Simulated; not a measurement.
# NaTl: a trial structure relaxed, part 3 of 3

Where does NaTl go from the start given, structure listed in a database for this formula (Cmcm, No. 63)?

DFT r2SCAN, scalar-relativistic, plane waves, PAW. Earlier steps stand in the parts before.

### 4 A run with other settings

Contents of input.yaml:

```yaml
crystal:
  lattice:
    - [4.7500269313, -3.9883384972, 0.0]
    - [4.7500269313, 3.9883384972, 0.0]
    - [0.0, 0.0, 6.2134865866]
  atoms:
    - { symbol: Na, position: [0.4884812215, 0.1421009605, 0.25] }
    - { symbol: Na, position: [0.1421009605, 0.4884812215, 0.75] }
    - { symbol: Na, position: [0.5115187785, 0.8578990395, 0.75] }
    - { symbol: Na, position: [0.8578990395, 0.5115187785, 0.25] }
    - { symbol: Tl, position: [0.0, 0.0, 0.5] }
    - { symbol: Tl, position: [0.0, 0.0, 0.0] }
    - { symbol: Tl, position: [0.3446488029, 0.6553511971, 0.25] }
    - { symbol: Tl, position: [0.6553511971, 0.3446488029, 0.75] }
basis:
  ecutwfc: 500
kpoints:
  mp_grid: { grid: [6, 6, 6] }
hamiltonian:
  xc: r2scan
scf:
  occupations: { method: gaussian, width: 0.1 }
  max_iter: 2
output:
  forces: true
  eigenvalues: true
  stress: true
```

Command:

```console
$ dft run input.yaml --threads 4 --pin off --max-ram 10240MiB --backend cpu --events-out ev --progress --plain --runs-dir out
```

What it wrote:

```text
Warning: RAYON_NUM_THREADS=4 ignored (pool sized by the plan → 4); use --threads N
Engine: dft, x86_64-unknown-linux-gnu
Pseudopotentials: kind: paw
Pseudopotential: Na, paw, valence charge 9, recommended cutoff 500 eV (meta_gga), Na.paw
Pseudopotential: Tl, paw, valence charge 13, recommended cutoff 500 eV (meta_gga), Tl.paw
Functional definition: r2SCAN
  parameter k0 = 0.174
  parameter k1 = 0.065
  parameter a1 = 4.9479
  exchange = r2scan_x(k0 = k0, k1 = k1, a1 = a1)
  correlation = r2scan_c
Crystal: 8 atoms, lattice volume = 235.425 Å³
Basis set: ecut = 500 eV, 5989 PW (Γ), exchange–correlation on 192×192×192 points (64 copies of the dense FFT grid, shifted against one another)
Bands: 53, of which v1, the nominal top of the filled ones, is band 44 counted from 1 (43 counted from 0)
Symmetry: 8 space group operations
Space group: Cmcm (ITA 63), of the structure as read, at distance tolerance 6.2e-5 Å
k-points: 52 of 216
Non-local potential: Na, projectors of the file, l = 0: 3, l = 1: 2, l = 2: 1
Non-local potential: Tl, projectors of the file, l = 0: 2, l = 1: 2, l = 2: 2, l = 3: 1
PAW form: soft (Blöchl's): semilocal exchange-correlation on the pseudo side does not see the compensation charge
PAW frozen core: Na, regenerated for the run's functional (the file was generated under x = pbe(κ = 0.804, μ = 0.2195149727645171), c = pbe(β = 0.06672455060314922))
PAW frozen core: Tl, regenerated for the run's functional (the file was generated under x = pbe(κ = 0.804, μ = 0.2195149727645171), c = pbe(β = 0.06672455060314922))
PAW one-centre angular grid: Na, 302 points (default); XC on 339 of its mesh's 2595 points in the sphere
PAW one-centre angular grid: Tl, 590 points (default); XC on 160 Gauss nodes
Initial density: superposition of atomic densities (neutral atoms: chi_scale 0, normalization atom), corrected by the library's trained network
Initial wavefunctions: pseudopotential atomic-orbital guess
Functional: x = r2scan, c = r2scan; τ floored in thin density (d = 2e-4 eV/Å³)
SCF iter   1: F=—  HF=-51789.794467 eV  |F-HF|=—  |Δ(HF+E_count)|=         —  Δρ=8.17e-3  dr2=1.26e-1  dr2_τ=3.78e-2  ethr=1.77e-3  ⟨swp⟩=5.9  Hψ=24635  notcnv=0
preconditioner: auto → Kerker (q_TF=auto, 2.316 Å⁻¹)  [metal: Δε(μ)=0.035 eV  Ē_g=12.616 eV  σ=0.100 eV  W_gap=0.19  n_scr=52 (ndim 8)  ℏωp=18.1 eV  f_vac=0.000  D(μ)=3.78/eV (n_scr^D=22)]
SCF iter   2: F=—  HF=-51789.784489 eV  |F-HF|=—  |Δ(HF+E_count)|=   9.98e-3  Δρ=3.21e-3  dr2=3.19e-2  dr2_τ=2.34e-3  ethr=1.43e-4  ⟨swp⟩=4.7  Hψ=17348  notcnv=0
Error: did not converge after 2 iterations: dr2 = 3.19e-2 (threshold 1.00e-7), under the density mixer `msr1`, which `scf.mixing.algorithm: auto` chose by the deck's other keys (type `scf.mixing.algorithm: msr1` to keep it); raise `scf.max_iter`, which need not help a stalled SCF, or adjust the mixing (`scf.mixing`) or, under a smearing, its width (`scf.occupations.width`, in either direction: another width is another result); this SCF holds its density and magnetisation to the symmetry operations that it keeps, and cannot end on a state that breaks one of them: if the state sought breaks one, re-run with `crystal.symmetry.detect: false`, without `crystal.symmetry.time_reversal: true`, on a non-collinear deck whose state breaks time reversal, with `crystal.symmetry.time_reversal: false` beside it (there exact exchange or a DFT+U term alone can polarise the run; a magnetic state wants starting moments), where the deck allows it (that run may end on another state, and need not converge either); this run sums exchange and correlation on more points than the dense box has (`basis.xc_grid`), where a deck that converges on the dense box may not converge: try another level (where the key is left out runs that use forces, runs that use the stress, dielectric runs by a finite field, finite-displacement phonons, runs of phonons.displacement_patterns under a GGA or a meta-GGA, phonons by method: dfpt, dielectric runs by the response, runs on support functions, runs on PAW files under a meta-GGA or a hybrid on one, runs at kind: all_electron or under a hybrid on a GGA, runs under a text's formulas of a gradient, and runs on PAW files that evaluate rPW86 or Becke's exchange or LYP's correlation can take a finer level, which can go by the root key accuracy; a number is taken as typed), or, where it is served, `1`, the dense box, on which forces and the stress change with where the atoms sit on the grid; a lower level also moves a field's Born charges, by the response (dielectric, § Limitations, in the input reference) or by a finite field; under a meta-GGA, try another mixer (`scf.mixing.algorithm: anderson` or `broyden`); mind that the stability of the state on which such a run converges can go unchecked at the default of `scf.lower_state_search`; see `basis.xc_grid`, Limitations — the other mixer that `auto` picks from is left to try (`scf.mixing.algorithm: broyden`); it can need more iterations, either can converge an SCF that the other leaves open, and the two can end on different states; the input reference at `scf.mixing.algorithm` says more, and from which start to try it
```

It took 5.5 s on 4 threads of Intel Xeon 6975P-C (Granite Rapids), shared host; peak memory 1.3 GiB.

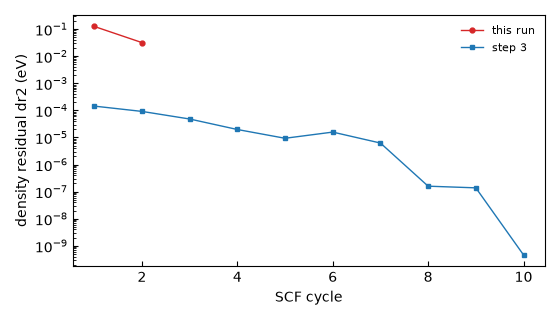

Residual by cycle in both runs.

### 5 Reading the log

No self-consistency after 2 cycles. The density residual dr2 fell from 0.126 to 0.0319 eV (threshold 1.0e-7) and was still falling. Its numbers are not properties of the system.

The suspect setting: scf.max_iter is 2. The run was allowed too few self-consistency cycles to reach its threshold.

Remedy: delete scf.max_iter (the default then holds).

### 6 Results

The summary covers parts 1 to 3. Changes of volume or cell count from the first structure of part 1.

Formation energies count from the elements, computed with the same settings in runs not shown here.

```
                          quantity                                                                      value
               cell (conventional)  a = 9.500 Å, b = 7.977 Å, c = 6.213 Å, α = 90.00°, β = 90.00°, γ = 90.00°
                       space group                                                              Cmcm (No. 63)
                            volume                                                              29.43 Å³/atom
                   gap on the mesh                                                               none (metal)
formation energy from the elements                                                             -0.122 eV/atom
```

The space group stayed Cmcm, and from the first guess the volume went from 29.50 to 29.43 Å³/atom. With -0.12 eV/atom it lies under the elements, which doesn't yet make it stable against other compounds of them. The runs treat Tl without spin-orbit coupling.
